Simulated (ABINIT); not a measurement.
# NaCl (Fm-3m): G0W0 in ABINIT against the wavefunction cutoff in GW, part 2 of 2

How does the gap of NaCl (Fm-3m) converge in the wavefunction cutoff in GW?

ABINIT 10.8.3; PBE and many-body steps on it, plane waves. Known limits of the many-body steps: not at the basis limit; coarse k mesh.

So far. Step 2 (Screening, 4×4×4 mesh, 80 bands, screening to 163.3 eV): Local fields lower ε∞ by 15 %. On a Γ-centred mesh this coarse the value itself is usually too large, while a short band sum pulls it down. Step 5 (19 Ha): The gap on the mesh goes from 5.15 eV to 8.02 eV, a correction of +2.87 eV.

The database entry behind the starting cell differs from later determinations by our own check (an axis about 0.4 % short against later determinations), so it need not match the best structure at ambient conditions.

## (7) 28.5 Ha

This step: G0W0 on PBE, plane waves, norm-conserving pseudopotentials.

run.abi

```
acell 3*1.0 Angstrom
rprim 
  0.000000000000 2.810000000000 2.810000000000
  2.810000000000 0.000000000000 2.810000000000
  2.810000000000 2.810000000000 0.000000000000
ntypat 2
znucl 11 17
natom 2
typat 1 2
xred 
  0.000000000000 0.000000000000 0.000000000000
  0.500000000000 0.500000000000 0.500000000000
pp_dirpath "pseudos"
pseudos "Na.upf, Cl.upf"
ecut 38
ngkpt 4 4 4
nshiftk 1
shiftk 0 0 0
kptopt 1
chksymbreak 0
istwfk *1
occopt 1
irdwfk 1
optdriver 4
nband 80
gwcalctyp 0
ecutsigx 28.5
symsigma 1
nkptgw 1
kptgw 
  0.0000000000 0.0000000000 0.0000000000
bdgw 
  6 12
ecuteps 6
irdscr 1
ppmodel 1
ecutwfn 28.5
indata_prefix "in"
outdata_prefix "out"
tmpdata_prefix "tmp"
```

Launch:

```console
$ OMP_NUM_THREADS=1 mpirun -n 4 abinit run.abi > log
```

The log of the run:

```text
.Version 10.8.3 of ABINIT. v10.8.2 released Aug 2026.

 Symmetries : space group Fm -3 m (#225); Bravais cF (face-center cubic)
[... echo of the input left out ...]
== DATASET  1 ==================================================================
-   mpi_nproc: 4, omp_nthreads: 1 (-1 if OMP is not activated)

--- !DatasetInfo
iteration_state: {dtset: 1, }
dimensions: {natom: 2, nkpt: 8, mband: 80, nsppol: 1, nspinor: 1, nspden: 1, mpw: 2200, }
cutoff_energies: {ecut:  28.5, pawecutdg:  -1.0, }
[...]
10  10.523  -8.380  -3.599  -3.175   0.860  -0.163  -6.999   1.380  11.904
       11  10.523  -8.380  -3.599  -3.175   0.860  -0.163  -6.999   1.380  11.904
       12  10.523  -8.380  -3.599  -3.175   0.860  -0.163  -6.999   1.380  11.904

== END DATASET(S) ==============================================================
================================================================================

 -outvars: echo values of variables after computation  --------
           etotal      0.0000000000E+00
            nband          80
             nkpt           8
          spgroup         225
 [... the other variables as echoed above ...]

 Calculation completed.
```

It took 4.2 s on 4 MPI ranks of Arm Neoverse V1, shared host; peak memory 0.47 GiB; 16 s of CPU time.

This step gave:

- G0W0 gap on the points computed: 7.995 eV
- starting gap on the mesh: 5.150 eV
- k of the valence top: 0, 0, 0
- k of the conduction bottom: 0, 0, 0
- least direct G0W0 gap on the computed points: 7.995 eV

Against the run before, the gap moves by −0.027 eV.

## (8) Screening, 4×4×4 mesh, 80 bands, screening to 163.3 eV

This step: RPA screening on PBE, plane waves, norm-conserving pseudopotentials.

Edit run.abi of step 7 so:

```diff
@@ -23,16 +23,8 @@
 irdwfk 1
-optdriver 4
+optdriver 3
 nband 80
-gwcalctyp 0
-ecutsigx 28.5
-symsigma 1
-nkptgw 1
-kptgw 
-  0.0000000000 0.0000000000 0.0000000000
-bdgw 
-  6 12
 ecuteps 6
-irdscr 1
-ppmodel 1
-ecutwfn 28.5
+inclvkb 2
+awtr 1
+symchi 1
 indata_prefix "in"
```

The log of the run:

```text
.Version 10.8.3 of ABINIT. v10.8.2 released Aug 2026.

 Symmetries : space group Fm -3 m (#225); Bravais cF (face-center cubic)
[... echo of the input left out ...]
== DATASET  1 ==================================================================
-   mpi_nproc: 4, omp_nthreads: 1 (-1 if OMP is not activated)

--- !DatasetInfo
iteration_state: {dtset: 1, }
dimensions: {natom: 2, nkpt: 8, mband: 80, nsppol: 1, nspinor: 1, nspden: 1, mpw: 3383, }
cutoff_energies: {ecut:  38.0, pawecutdg:  -1.0, }
[...]
--------------------------------------------------------------------------------
[... chi0 elements left out ...]
 For q-point:  0.000010 0.000020 0.000030
  dielectric constant =   2.3807
  dielectric constant without local fields =   2.7950

  Average fulfillment of the sum rule on Im[epsilon] for q-point    1 :     56.01  [%]
[... wings left out ...]
  q-point number  2        q = ( 0.250000, 0.000000, 0.000000) [r.l.u.]
--------------------------------------------------------------------------------
[... chi0 elements left out ...]
  Average fulfillment of the sum rule on Im[epsilon] for q-point    2 :     65.39  [%]

 [... 6 further q-points ...]
```

Elapsed: 16 s, on 4 MPI ranks; peak memory 0.74 GiB.

This step gave:

```
ε∞ with local fields, on this mesh, along the program's q direction : 2.381
the same without local fields                                       : 2.795
plasma frequency                                                    : 22.30 eV
plane waves in the screening matrix                                 : 181
```

## (9) 38 Ha

This step: G0W0 on PBE, plane waves, norm-conserving pseudopotentials.

Edit run.abi of step 8 so:

```diff
@@ -23,8 +23,15 @@
 irdwfk 1
-optdriver 3
+optdriver 4
 nband 80
+gwcalctyp 0
+ecutsigx 38
+symsigma 1
+nkptgw 1
+kptgw 
+  0.0000000000 0.0000000000 0.0000000000
+bdgw 
+  6 12
 ecuteps 6
-inclvkb 2
-awtr 1
-symchi 1
+irdscr 1
+ppmodel 1
 indata_prefix "in"
```

The log of the run:

```text
.Version 10.8.3 of ABINIT. v10.8.2 released Aug 2026.

 Symmetries : space group Fm -3 m (#225); Bravais cF (face-center cubic)
[... echo of the input left out ...]
== DATASET  1 ==================================================================
-   mpi_nproc: 4, omp_nthreads: 1 (-1 if OMP is not activated)

--- !DatasetInfo
iteration_state: {dtset: 1, }
dimensions: {natom: 2, nkpt: 8, mband: 80, nsppol: 1, nspinor: 1, nspden: 1, mpw: 3383, }
cutoff_energies: {ecut:  38.0, pawecutdg:  -1.0, }
[...]
10  10.523  -8.376  -3.599  -3.176   0.861  -0.162  -6.999   1.378  11.901
       11  10.523  -8.376  -3.599  -3.176   0.861  -0.162  -6.999   1.378  11.901
       12  10.523  -8.376  -3.599  -3.176   0.861  -0.162  -6.999   1.378  11.901

== END DATASET(S) ==============================================================
================================================================================

 -outvars: echo values of variables after computation  --------
           etotal      0.0000000000E+00
            nband          80
             nkpt           8
          spgroup         225
 [... the other variables as echoed above ...]

 Calculation completed.
```

Elapsed: 4.6 s, on 4 MPI ranks; peak memory 0.58 GiB.

This step gave:

- G0W0 gap on the points computed: 7.989 eV
- starting gap on the mesh: 5.150 eV
- k of the valence top: 0, 0, 0
- k of the conduction bottom: 0, 0, 0
- least direct G0W0 gap on the computed points: 7.989 eV

Against the run before, the gap moves by −0.006 eV.

## (10) The runs together

Times are wall times on 4 MPI ranks of Arm Neoverse V1, shared host, good to a factor of about two. A run's time includes the screening step that it read.

```csv
run,mesh,bands,screening cutoff (eV),DFT gap (eV),gap on the mesh (eV),direct (eV),ε∞ used,time
11.4 Ha,4×4×4,80,163.3,5.150,8.166,8.166,2.40,11 s
19 Ha,4×4×4,80,163.3,5.150,8.022,8.022,2.38,15 s
28.5 Ha,4×4×4,80,163.3,5.150,7.995,7.995,2.38,14 s
38 Ha,4×4×4,80,163.3,5.150,7.989,7.989,2.38,21 s
```

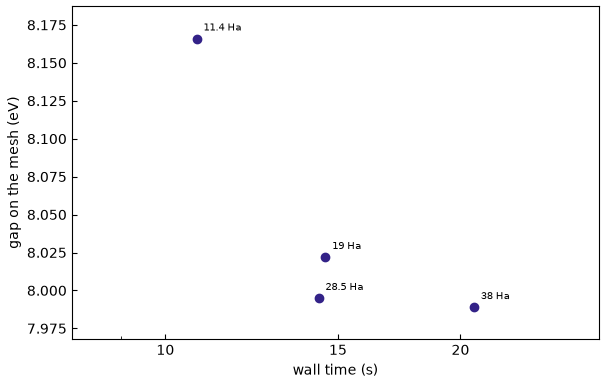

Result against wall time.

## (11) Outcome

```
11.4 Ha      : 8.166 eV
19 Ha        : 8.022 eV
28.5 Ha      : 7.995 eV
38 Ha        : 7.989 eV
known limits : not at the basis limit; coarse k mesh
```

What this shows: The setting moved: wavefunction cutoff in GW. From 11.4 Ha to 38 Ha the gap moves by −0.18 eV. It holds to 0.03 eV from 28.5 Ha on. Bands and screening cutoff are coupled, so a series along one setting does not show full convergence. The exchange cutoff follows the wavefunction cutoff here. Bands and cutoff are finite, so the gap is not at the basis limit. The miss can reach some tenths of an eV and take either sign; the mesh is an error of its own. In the G0W0 runs levels were corrected at 1 k point alone, so a gap called «on the mesh» is the least over those, and an edge elsewhere would be missed. The 4×4×4 mesh is coarse for this cell, which bears on the long-range parts of exchange and screening.

[Paths, hosts, dates, memory and timing lines, banners, echoed tables and standing remarks are left out of the program output.]

[Logs are printed without paths, hosts, clocks, repeated set-up lines and the standing remarks that a program may print on its own settings, such as how far it seeks lower states.]

[Runs of the session that timed out or met a known fault of the program may be left out.]

[Hosts, paths, dates, database ids (printed as entryN), source tags and the programs' standing remarks are cut or masked in the printed files.]

[G0W0 gaps are taken among the corrected bands and points alone; a level outside them can change the order at an edge.]

[Where the unnamed code stands beside ABINIT at settings called matched, ABINIT's density can come from a denser mesh and the files from another edition; pairs whose starting gaps differed by over 0.03 eV were left out, so agreement reads better than it is.]
